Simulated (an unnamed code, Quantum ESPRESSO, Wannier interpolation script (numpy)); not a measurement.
# IrPt: intrinsic spin Hall effect, part 2 of 2

Aim: the intrinsic spin Hall conductivity of IrPt and its change with filling.

unnamed code; PBE, plane waves, spinors with spin–orbit coupling; Wannier interpolation.

So far. Step 2 (Self-consistent run): The run, held to time reversal, converged; its Fermi energy lies at 23.80 eV on this program's zero. Step 3 (Wannier functions): The run wrote the overlaps, projections and energies for the next step.

## (4) Sums over the zone

Level of this step: Wannier interpolation of PBE plane-wave DFT on spinors with spin-orbit coupling, norm-conserving fully relativistic potentials; rigid bands, intrinsic parts (Wannier interpolation script (numpy)).

Now the model is summed over the zone. Several meshes show the convergence; the finer ones use the symmetry of the state to skip equivalent points.

A script picks the subspace from the projections, lowers the spread by a short descent, and takes spin and orbital operators from the orthonormalised projections. Pairs of states closer than 0.02 eV are damped in the spin and orbital sums (the key broadening serves the optics alone). Meshes are rounded to multiples of the Wannier mesh, and the results are averaged over the point group, which imposes its zeros and equalities. The tops of the windows are set anew from the energies on the Wannier mesh. The key l_leaves_out drops the listed p shells from the orbital operator. 

berry.in reads:

```
seed = w
model = projections
fermi_energy = 23.79979
temperature = 300
threads = 4
electrons = 19
meshes = 18 18 18  42 42 42  66 66 66
reduce_mesh = true
outer_window = 13.22 63.97
frozen_window = 13.22 26.80
subspace_iterations = 15
spread_steps = 150
start = atomic
l_leaves_out = 2 5  # p shells of the metals
broadening = 0.1
bands_file = bands.tsv
path = 0 0 0  0.5 0.5 0.5  0.81205368 0.18794632 0.5  0.5 -0.18794632 0.18794632  0.5 -0 -0  0 0 0
check_window = 1.5
```

Launch:

```sh
$ python berry.py berry.in
```

What it wrote:

```text
Wannier interpolation of Berry-phase quantities

 bands 88, functions 36, k-points 216 (6 6 6), neighbours 8
 states in the outer window: 64 to 70; frozen: 20 to 24
 subspace: Omega_I = 30.5894 A^2 after 15 iterations; least singular value of the projections 5.89e-02; spread descent 88 steps; share on the trial orbitals 0.9897
 total spread 49.2695 A^2
   n      centre (A)                     spread (A^2)
   1   -0.0004   -0.0010   -0.0005     1.5764
   2    0.0007    0.0015    0.0006     1.5764
   3    0.0000    0.0001    0.0009     2.2214
   4    0.0000   -0.0001   -0.0011     2.2214
   5    0.0005    0.0000    0.0000     2.1875
   6   -0.0008    0.0000    0.0000     2.1875
[...]
sums are averaged over 24 operations of the point group (12 with time reversal)
 Fermi level of the model for 19 electrons at 300 K: 23.8139 eV (+14 meV from the typed one)

 bands on the path within 1.5 eV of the Fermi level: miss against the run's own, r.m.s. 1.9 meV, largest 13 meV (812 levels)
 model ready after 40 s

 anomalous Hall conductivity at the Fermi level (S/cm)
   mesh            T = 0: yz          zx          xy    |  T: yz          zx          xy       seconds   points summed
   18   18   18          0.0         0.0         0.0  |         0.0         0.0         0.0       3.9      5832
   42   42   42          0.0         0.0         0.0  |         0.0         0.0         0.0       6.1      9504
   66   66   66          0.0         0.0         0.0  |         0.0         0.0         0.0      19.7     31536
 mesh 18 18 18: spin Hall z:xy x:yz y:zx     772.2    1326.3    1056.1; orbital    2702.9    2860.1    3119.8; Nernst   0.000   0.000   0.000
 mesh 42 42 42: spin Hall z:xy x:yz y:zx     730.9    1244.0     990.0; orbital    2706.0    2889.4    3128.0; Nernst   0.000   0.000   0.000
 mesh 66 66 66: spin Hall z:xy x:yz y:zx     741.1    1257.5    1001.1; orbital    2709.5    2881.6    3127.2; Nernst   0.000   0.000   0.000
 largest part removed by the averaging on the shifted mesh 18 18 18 (noise of model and mesh): ahc 0, shc 41, ohc 93

 at the Fermi level, T = 300 K: states below 19.002, density of states 2.677 /eV a cell
[...]
plasma energies xx yy zz (eV):    7.239    7.239    7.288
[...]
spin Hall conductivity ((hbar/e) S/cm); rows current, columns field
   x       -14.8        0.0        0.0
             0.0       14.8     1257.5
             0.0    -1001.1        0.0
   y         0.0       14.8    -1257.5
            14.8        0.0        0.0
          1001.1        0.0        0.0
   z         0.0      741.1        0.0
          -741.1        0.0        0.0
             0.0        0.0        0.0
 orbital (atom-centred) Hall conductivity ((hbar/e) S/cm); rows current, columns field
   x       285.6        0.0        0.0
             0.0     -285.6     2881.6
             0.0    -3127.2        0.0
   y         0.0     -285.6    -2881.6
          -285.6        0.0        0.0
          3127.2        0.0        0.0
   z         0.0     2709.5        0.0
         -2709.5        0.0        0.0
             0.0        0.0        0.0
[...]
done after 70 s
```

Run time: 70 s. Hardware: 4 threads of Arm Neoverse V2, shared host; peak memory 1 GiB; 2.8 min of CPU time.

The model follows the run's bands within 1.5 eV of the Fermi energy to 1.9 meV r.m.s. and 13 meV at worst, inside the 50 and 400 meV that were set as limits.

Wannier model against the run's bands. Electronic bands along the path, in eV, zero at the Fermi level of the self-consistent run; # counts the bands kept:

| point | #17 | #18 | #19 | #20 | #21 | #22 | #23 | #24 |
| --- | --- | --- | --- | --- | --- | --- | --- | --- |
| Γ | -1.26 | -1.26 | -0.70 | -0.70 | 0.19 | 0.19 | 0.79 | 0.79 |
| T | -2.02 | -2.02 | -1.44 | -1.44 | -0.96 | -0.96 | -0.41 | -0.41 |
| H2 | -0.16 | -0.16 | 0.35 | 0.35 | 5.15 | 5.15 | 5.32 | 5.32 |
| H0 | -0.16 | -0.16 | 0.35 | 0.35 | 5.15 | 5.15 | 5.32 | 5.32 |
| L | -0.13 | -0.13 | 1.06 | 1.06 | 2.84 | 2.84 | 3.68 | 3.68 |
| Γ | -1.26 | -1.26 | -0.70 | -0.70 | 0.19 | 0.19 | 0.79 | 0.79 |

The same for DFT:

| point | #17 | #18 | #19 | #20 | #21 | #22 | #23 | #24 |
| --- | --- | --- | --- | --- | --- | --- | --- | --- |
| Γ | -1.26 | -1.26 | -0.70 | -0.70 | 0.19 | 0.19 | 0.79 | 0.79 |
| T | -2.02 | -2.02 | -1.44 | -1.44 | -0.96 | -0.96 | -0.41 | -0.41 |
| H2 | -0.16 | -0.16 | 0.35 | 0.35 | 5.08 | 5.08 | 5.26 | 5.26 |
| H0 | -0.16 | -0.16 | 0.35 | 0.35 | 5.08 | 5.08 | 5.26 | 5.26 |
| L | -0.13 | -0.13 | 1.06 | 1.06 | 2.84 | 2.84 | 3.62 | 3.62 |
| Γ | -1.26 | -1.26 | -0.70 | -0.70 | 0.19 | 0.19 | 0.79 | 0.79 |

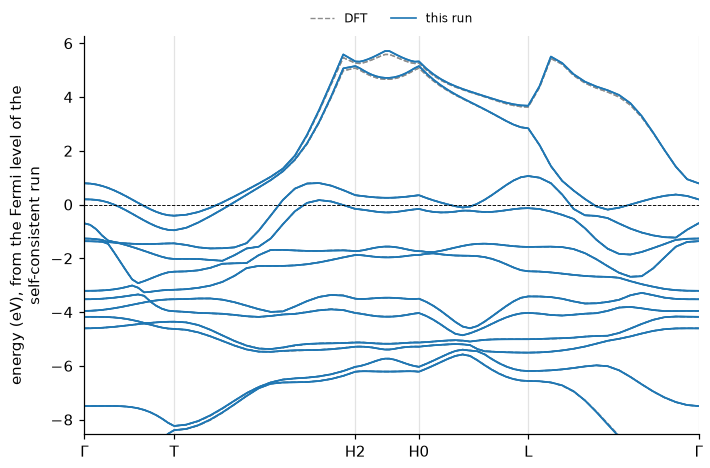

Electronic bands along the path; dashed: DFT.

On the meshes from coarse to fine the spin Hall component z:xy at 300 K reads 772, 731 and 741 (hbar/e) S/cm. The last step changes it by about 1 %, so at the Fermi energy the sum has settled for this model.

T = 300 K, mesh [66, 66, 66]. Table of spin Hall conductivity by shift of the Fermi energy, zero at the neutral filling; values in (hbar/e) S/cm:

| shift of the Fermi energy (eV) | z:xy | x:yz | y:zx |
| --- | --- | --- | --- |
| -1.4 | -340 | -362 | -346 |
| -1.2 | 10.1 | -310 | -259 |
| -1.0 | 158 | -210 | -120 |
| -0.8 | 360 | -119 | 24.9 |
| -0.6 | 610 | -6.60 | 129 |
| -0.4 | 855 | 171 | 235 |
| -0.2 | 683 | 648 | 570 |
| 0.0 | 741 | 1258 | 1001 |
| 0.2 | 1140 | 1777 | 1367 |
| 0.4 | 1597 | 2132 | 1779 |
| 0.6 | 1781 | 2084 | 1874 |
| 0.8 | 1758 | 1888 | 1688 |
| 1.0 | 1652 | 1889 | 1548 |
| 1.2 | 1507 | 1712 | 1428 |
| 1.4 | 1273 | 1331 | 1217 |

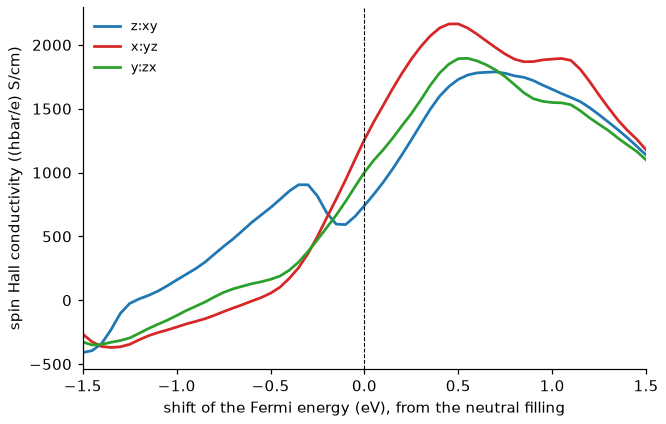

Spin Hall conductivity against shift of the Fermi energy.

## (5) A check by hand

The volume an atom is 15.11 Å³, and its cube root, d = 2.47 Å, serves as a length scale. One conductance quantum over that length gives (e²/h)/d = 3.874×10⁻⁵ S / 2.47×10⁻⁸ cm = 1568 S/cm. The computed 741 (ħ/e) × S/cm is 0.47 of that. For a sample with a resistivity of 50 μΩ cm (σ = 2×10⁴ S/cm, a value assumed for the example) the spin Hall angle, θ = (2e/ħ) σ_s/σ, would be 2 × 741/20000 = 7.4 %; authors who leave out the factor 2 quote half of that.

## (6) Outcome

```yaml
spin_hall_conductivity_z_xy_spin_current_field_at_300_k: 741 (hbar/e) S/cm
wannier_functions: 36, miss along the path 1.9 meV r.m.s. near the Fermi energy
```

In words: The spin Hall conductivity z:xy is 741 (hbar/e) S/cm, a sizeable value. Within ±1.0 eV this spin Hall component is largest in size, about 1788, with the Fermi energy shifted by 0.70 eV; away from zero shift the mesh wasn't checked. The largest component of the tensor is another one, x:yz with 1258 on the last mesh and 1244 on the one before. Along the transition series the intrinsic spin Hall conductivity tends to be negative up to about seven s and d electrons an atom and positive beyond, following the sign of L·S. This crystal has 9.5, and its sign follows the trend. Only the intrinsic part is computed; wherever there are carriers, scattering adds side-jump and skew parts of either sign. The cell comes from a database of computed structures and need not be a phase that has been made.

[Logs and program files are shortened in this print: banners, set-up blocks, solver, clock and traceback lines can be left out without a mark of their own.]

[Logs are printed without paths, hosts, clocks, repeated set-up lines and the standing remarks that a program may print on its own settings, such as how far it seeks lower states.]

[Hosts, paths, dates, database ids (printed as entryN), source tags and the programs' standing remarks are cut or masked in the printed files.]

[Where a cell is said to come from a database of computed structures, the database is the Materials Project.]

[Lattice constants of own cells that a recipe calls measured were typed without a cited source.]

[This study's Quantum ESPRESSO runs used version 7.5.]
